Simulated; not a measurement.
# CrAgO2: a scan of the volume, part 3 of 3

Aim, for CrAgO2: follow the energy without spin against volume.

DFT PBE+U, scalar-relativistic, plane waves, PAW. Earlier steps stand in the parts before.

### 10 V/V0 = 1.18, start: no spin polarisation

Contents of input.yaml:

```yaml
crystal:
  lattice:
    - [1.5771582484, 0.9105727392, 6.5199735384]
    - [-1.5771582484, 0.9105727392, 6.5199735384]
    - [0.0, -1.8211454785, 6.5199735384]
  atoms:
    - { symbol: Cr, position: [0.5, 0.5, 0.5] }
    - { symbol: Ag, position: [0.0, 0.0, 0.0] }
    - { symbol: O, position: [0.1119, 0.1119, 0.1119] }
    - { symbol: O, position: [0.8881, 0.8881, 0.8881] }
basis:
  ecutwfc: 420
kpoints:
  mp_grid: { grid: [12, 12, 12] }
hamiltonian:
  xc: pbe
  hubbard: { sites: [{ species: Cr, l: d, u_eff: 3.7 }] }
scf:
  occupations: { method: gaussian, width: 0.02 }
output:
  forces: true
  stress: true
  eigenvalues: true
  write_density: true
  write_potential: true
  elf: true
  volumetric_format: npy
```

Launch:

```console
$ dft run input.yaml --threads 1 --pin off --max-ram 2560MiB --backend cpu --events-out ev --progress --plain --runs-dir out
```

The program printed:

```text
Warning: RAYON_NUM_THREADS=1 ignored (pool sized by the plan → 1); use --threads N
basis.fft_grid_basis auto: the FFT boxes are laid along the combinations [[1, -1, 0], [0, 1, 0], [0, -1, 1]] of the cell's own vectors, 3.154, 6.770 and 3.154 Å long. The dense box has 24×48×24 points. Along the cell's own vectors, as sized, it would have 48×48×48, 4.00 times as many. Of the 12 symmetry operations that the crystal satisfies within crystal.symmetry.tolerance (time reversal apart; of a slab, those that keep its plane) the dense box along the cell's own vectors carries 12, and the one as laid loses 8 of those. basis.fft_grid_basis: typed keeps the cell's own vectors: state it where this run's energies or levels are differenced outside the engine with another run's, or held beside a run that keeps those vectors. Those combinations have planes normal to reciprocal vector 3, as the cell's own vectors have. Each planar average written beside output.write_density, output.write_potential has a row for each plane of the box: 24. The volumetric files lie along those combinations, not along the cell's own vectors: a cube or XSF file states them, and fields.json those of NumPy files.
Cr: projections on atomic orbitals take those of the free atom [Ne] 3s2 3p6 3d5 4s1, of charge +0.00 (hamiltonian.pseudopotentials.projection_atoms); the dataset's partial waves leave at most 7.0e-7 of an orbital's norm unspanned inside its sphere
Ag: projections on atomic orbitals take those of the free atom [Ar 3d10] 4s2 4p6 4d10 5s1, of charge +0.00 (hamiltonian.pseudopotentials.projection_atoms); the dataset's partial waves leave at most 1.2e-5 of an orbital's norm unspanned inside its sphere
O: projections on atomic orbitals take those of the free atom [He] 2s2 2p4, of charge +0.00 (hamiltonian.pseudopotentials.projection_atoms); the dataset's partial waves leave at most 1.9e-8 of an orbital's norm unspanned inside its sphere
Engine: dft, aarch64-unknown-linux-gnu
Pseudopotentials: kind: paw
Pseudopotential: Cr, paw, valence charge 14, recommended cutoff 420 eV (normal), Cr.paw
Pseudopotential: Ag, paw, valence charge 19, recommended cutoff 420 eV (normal), Ag.paw
Pseudopotential: O, paw, valence charge 6, recommended cutoff 420 eV (normal), O.paw
Functional definition: PBE
  parameter kappa = 0.804
  parameter beta = 0.06672455060314922
  exchange = pbe_x(kappa = kappa, mu = beta*pi^2/3)
  correlation = pbe_c(beta = beta)
Crystal: 4 atoms, lattice volume = 56.181 Å³
Basis set: ecut = 420 eV, 1101 PW (Γ), FFT grids on a1−a2, a2, −a2+a3, exchange–correlation on 48×96×48 points (8 copies of the dense FFT grid, shifted against one another)
Bands: 27, of which v1, the nominal top of the filled ones, is band 23 counted from 1 (22 counted from 0)
Symmetry: 12 space group operations
Space group: R-3m (ITA 166), of the structure as read, at distance tolerance 3.8e-5 Å
k-points: 189 of 1728
Non-local potential: Cr, projectors of the file, l = 0: 3, l = 1: 2, l = 2: 3, l = 3: 1
Non-local potential: Ag, projectors of the file, l = 0: 3, l = 1: 2, l = 2: 2, l = 3: 1
Non-local potential: O, projectors of the file, l = 0: 2, l = 1: 2, l = 2: 1
PAW form: soft (Blöchl's): semilocal exchange-correlation on the pseudo side does not see the compensation charge
PAW one-centre angular grid: Cr, 590 points (default); XC on 64 Gauss nodes
PAW one-centre angular grid: Ag, 590 points (default); XC on 64 Gauss nodes
PAW one-centre angular grid: O, 110 points (default); XC on 64 Gauss nodes
Initial density: superposition of atomic densities (chi_scale 0.1, normalization cell, long waves of neutral atoms under a Hubbard term (reshape's long-wave potential 0.62 eV rms, cloud 2.11 Å wide))
Initial wavefunctions: pseudopotential atomic-orbital guess
Functional: x = pbe(κ = 0.804, μ = 0.2195149727645171), c = pbe(β = 0.06672455060314922)
SCF iter   1: F=—  HF=-12097.313936 eV  |F-HF|=—  |Δ(HF+E_count)|=         —  Δρ=8.68e-2  dr2=5.87e0  ethr=3.10e-3  ⟨swp⟩=4.6  Hψ=17452  notcnv=0
preconditioner: auto → Kerker (q_TF=auto, 2.629 Å⁻¹)  [metal: Δε(μ)=0.013 eV  Ē_g=7.797 eV  σ=0.020 eV  W_gap=0.34  n_scr=16 (ndim 8)  ℏωp=26.7 eV  f_vac=0.002  D(μ)=3.00/eV (n_scr^D=30)]
SCF iter   2: F=—  HF=-12097.283089 eV  |F-HF|=—  |Δ(HF+E_count)|=   3.08e-2  Δρ=6.11e-2  dr2=1.44e0  ethr=3.10e-3  ⟨swp⟩=2.1  Hψ=10734  notcnv=0  defer=77
SCF iter   3: F=—  HF=-12097.222678 eV  |F-HF|=—  |Δ(HF+E_count)|=   6.04e-2  Δρ=3.47e-2  dr2=7.20e-1  ethr=3.10e-3  ⟨swp⟩=2.0  Hψ=7736  notcnv=0  defer=13
SCF iter   4: F=—  HF=-12097.336624 eV  |F-HF|=—  |Δ(HF+E_count)|=   1.14e-1  Δρ=2.41e-2  dr2=1.86e-1  ethr=1.60e-3  ⟨swp⟩=2.0  Hψ=7340  notcnv=0  defer=74
SCF iter   5: F=—  HF=-12097.505893 eV  |F-HF|=—  |Δ(HF+E_count)|=   1.69e-1  Δρ=1.42e-2  dr2=4.14e-2  ethr=4.13e-4  ⟨swp⟩=2.6  Hψ=8439  notcnv=0  defer=74
SCF iter   6: F=—  HF=-12097.612358 eV  |F-HF|=—  |Δ(HF+E_count)|=   1.06e-1  Δρ=1.01e-2  dr2=7.31e-2  ethr=9.21e-5  ⟨swp⟩=2.3  Hψ=7912  notcnv=0  defer=19
SCF iter   7: F=—  HF=-12097.621942 eV  |F-HF|=—  |Δ(HF+E_count)|=   9.58e-3  Δρ=4.38e-3  dr2=5.96e-3  ethr=9.21e-5  ⟨swp⟩=2.0  Hψ=8845  notcnv=0  defer=19
SCF iter   8: F=—  HF=-12097.626967 eV  |F-HF|=—  |Δ(HF+E_count)|=   5.03e-3  Δρ=3.42e-3  dr2=2.70e-3  ethr=1.33e-5  ⟨swp⟩=2.1  Hψ=11542  notcnv=0  defer=3
SCF iter   9: F=—  HF=-12097.627953 eV  |F-HF|=—  |Δ(HF+E_count)|=   9.85e-4  Δρ=6.26e-4  dr2=4.11e-4  ethr=6.00e-6  ⟨swp⟩=2.0  Hψ=9992  notcnv=0  defer=3
SCF iter  10: F=—  HF=-12097.628005 eV  |F-HF|=—  |Δ(HF+E_count)|=   5.25e-5  Δρ=9.11e-4  dr2=6.33e-4  ethr=9.14e-7  ⟨swp⟩=2.1  Hψ=7702  notcnv=0  defer=3
SCF iter  11: F=—  HF=-12097.627962 eV  |F-HF|=—  |Δ(HF+E_count)|=   4.28e-5  Δρ=2.93e-4  dr2=6.60e-5  ethr=9.14e-7  ⟨swp⟩=1.6  Hψ=6286  notcnv=0  defer=3
SCF iter  12: F=—  HF=-12097.627956 eV  |F-HF|=—  |Δ(HF+E_count)|=   5.76e-6  Δρ=1.23e-4  dr2=5.16e-6  ethr=1.47e-7  ⟨swp⟩=2.2  Hψ=7861  notcnv=0  defer=3
SCF iter  13: F=—  HF=-12097.627960 eV  |F-HF|=—  |Δ(HF+E_count)|=   3.18e-6  Δρ=5.82e-5  dr2=2.48e-6  ethr=1.15e-8  ⟨swp⟩=2.5  Hψ=8300  notcnv=0  defer=3
SCF iter  14: F=—  HF=-12097.627959 eV  |F-HF|=—  |Δ(HF+E_count)|=   1.59e-7  Δρ=2.07e-5  dr2=2.09e-7  ethr=5.51e-9  ⟨swp⟩=2.0  Hψ=7932  notcnv=0  defer=3
SCF iter  15: F=-12097.627960 eV  HF=-12097.627960 eV  |F-HF|=2.07e-9  |Δ(HF+E_count)|=   4.50e-8  Δρ=4.55e-6  dr2=6.27e-9  ethr=2.22e-10  ⟨swp⟩=7.9  Hψ=30151  notcnv=0
SCF 1 converged in 15 iterations: F = -12097.627960 eV  dr2 = 6.27e-9
SCF converged after 15 iterations
Free energy (F): -12097.627960 eV
Harris-Foulkes:  -12097.627960 eV  (|F-HF|=2.07e-9)
Internal energy: -12097.624208 eV  (E = F + TS)
E sigma→0 (E₀):  -12097.626084 eV
Entropy (-TS):   -0.003751 eV (-0.938 meV/atom)
Fermi energy:    10.437068 eV
--- Per-component energies (eV) ---
  E_band       = -623.575663
  E_kinetic    = 1205.919345
  E_local      = -5022.708426  (includes V_loc(G=0)·N_el)
  E_nonlocal   = 255.214969
  E_hartree    = 2125.119936
  E_xc         = -466.161865
  E_vxc        = -593.187014  (∫ρ·V_xc dr)
  E_hubbard    = 3.058663  (on-site DFT+U / exact-exchange correction)
  E_vhub       = -1.950007  (the Hubbard potential's part of the band-sum identity)
  E_paw        = -5410.373333  (= ΣΔE_a)
  E_vpaw       = -717.110472  (= ΣTr[D̂ρ^β])
  E_aug_tail   = 0.005384  (compensation charges beyond the density's cutoff)
  E_ewald      = -4787.698880
  E_smearing   = -0.003751  (= −TS)
  E_closure    = -0.000000  (closes the sum)
  Σ components = -12097.627960   (vs F -12097.627960, Δ=0.00e0)
--- Forces (eV/Å), atoms counted from 1 ---
  atom   1  Cr    -0.00000000     0.00000000     0.00000000
  atom   2  Ag     0.00000000     0.00000000     0.00000000
  atom   3  O      0.00000000    -0.00000000     1.19510819
  atom   4  O     -0.00000000     0.00000000    -1.19510819
  max |Σ_I F_I| component: 2.22e-16 eV/Å
--- Stress (GPa, compression-positive) ---
      -17.610498       0.000000      -0.000000
        0.000000     -17.610498      -0.000000
       -0.000000      -0.000000     -15.805502
  P = ⅓ Tr σ = -17.0088 GPa (-170.088 kbar)
--- Band table (eV; the first three rows and the last of 189) ---
  k-point 0: bands = ["-81.1326", "-62.3959", "-44.6397", "-44.5905", "-44.5905", "-34.0011", "-34.0011", "-33.0006", "-8.8150", "-7.7319", "3.1294", "5.3858", "5.4872", "5.4872", "6.3706", "6.3706", "6.8812", "7.1634", "7.1634", "7.8283", "7.8283", "8.8418", "10.5056", "10.5056", "10.9818", "12.7694", "12.7694"]
  k-point 1: bands = ["-81.1324", "-62.3946", "-44.6394", "-44.5934", "-44.5913", "-34.0072", "-34.0024", "-32.9994", "-8.7658", "-7.7279", "3.2085", "5.3151", "5.4858", "5.5194", "6.3391", "6.4318", "6.9696", "7.1494", "7.1819", "7.5540", "7.7578", "8.8742", "10.5076", "10.5439", "11.1026", "12.6363", "12.7662"]
  k-point 2: bands = ["-81.1316", "-62.3913", "-44.6385", "-44.6011", "-44.5933", "-34.0237", "-34.0061", "-32.9962", "-8.6282", "-7.7215", "3.4284", "5.0023", "5.6083", "5.7093", "6.2807", "6.6028", "6.7754", "7.0700", "7.0861", "7.3989", "7.6172", "8.9665", "10.4850", "10.6079", "11.3287", "12.4141", "12.7758"]
  k-point 188: bands = ["-81.1314", "-62.3959", "-44.6399", "-44.5905", "-44.5905", "-34.0011", "-34.0011", "-33.0006", "-8.7460", "-7.8293", "3.9513", "5.0780", "5.5465", "5.6588", "5.6588", "6.3709", "6.3709", "6.5960", "6.5960", "8.3081", "8.3081", "9.5267", "10.4783", "10.4783", "11.9770", "12.7017", "12.7017"]
Occupation matrices written to <dir>
```

Wall time 27 s (1 thread of Arm Neoverse V2, shared host); peak memory 0.66 GiB.

The maps below are laid out on this run's own conventional cell (a, b, c = 3.154, 3.154, 19.560 Å).

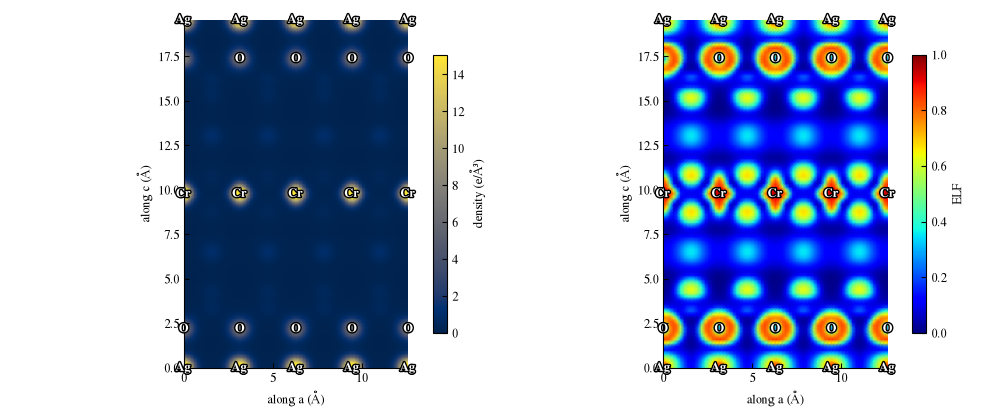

Density (left) and ELF (right) in a lattice plane of the grid's cell (edges 3.15 and 19.56 Å, at 0.000 of the third edge), which holds Cr and Ag and O. Only atoms in the plane are labelled; the density scale stops at 15.08 e/Å³. Both are smooth fields of the valence electrons: close to the nuclei they are not physical.

Maxima of ELF outside the ion cores: 0.85 in the shell around O, 0.6 Å from O; 0.85 on the O–Cr line, 0.7 Å from O; 0.83 beside O, off the lines to its neighbours, 0.6 Å from O.

This run gives -3024.4065 eV/atom at zero smearing, pressure -17.01 GPa, largest force 1.195 eV/Å and no gap on the mesh. The log warns that the count of filled bands differs between k-points.

### 11 What the volume changes

The cell is scaled evenly at fixed fractional positions; V0 is the volume of the base cell. Start: no spin polarisation.

| V/V0 | energy above the lowest (meV/atom) | pressure (GPa) |
| --- | --- | --- |
| 0.80 | 375 | 61.0 |
| 0.86 | 163 | 35.4 |
| 0.92 | 48.8 | 17.1 |
| 0.96 | 12.2 | 7.9 |
| 1.00 | 0.00 | 0.6 |
| 1.04 | 7.27 | -5.3 |
| 1.10 | 46.4 | -11.8 |
| 1.18 | 133 | -17.0 |

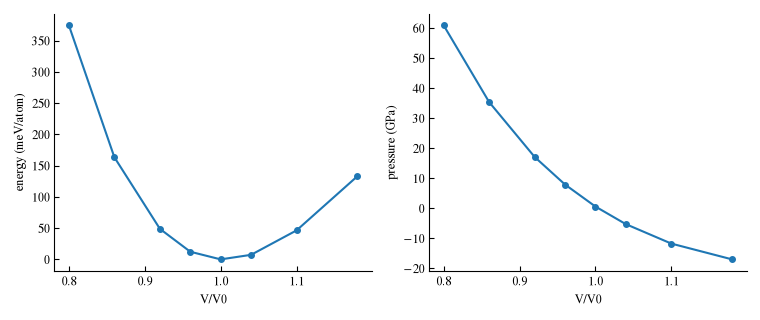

Energy above the lowest point and pressure against volume.

### 12 What came out

This closing draws on all 3 parts.

| quantity | value |
| --- | --- |
| lowest point, start “no spin polarisation” | V/V0 = 1.00 |

What this shows: For the start “no spin polarisation” the lowest point lies at V/V0 = 1.00. The pressure passes through zero near V/V0 = 1.004, about 11.95 Å³/atom. The base cell is magnetic, so this curve without spin is not the ground state's. Spin polarisation is off in the runs that give these values; a magnetic solution could lie lower.
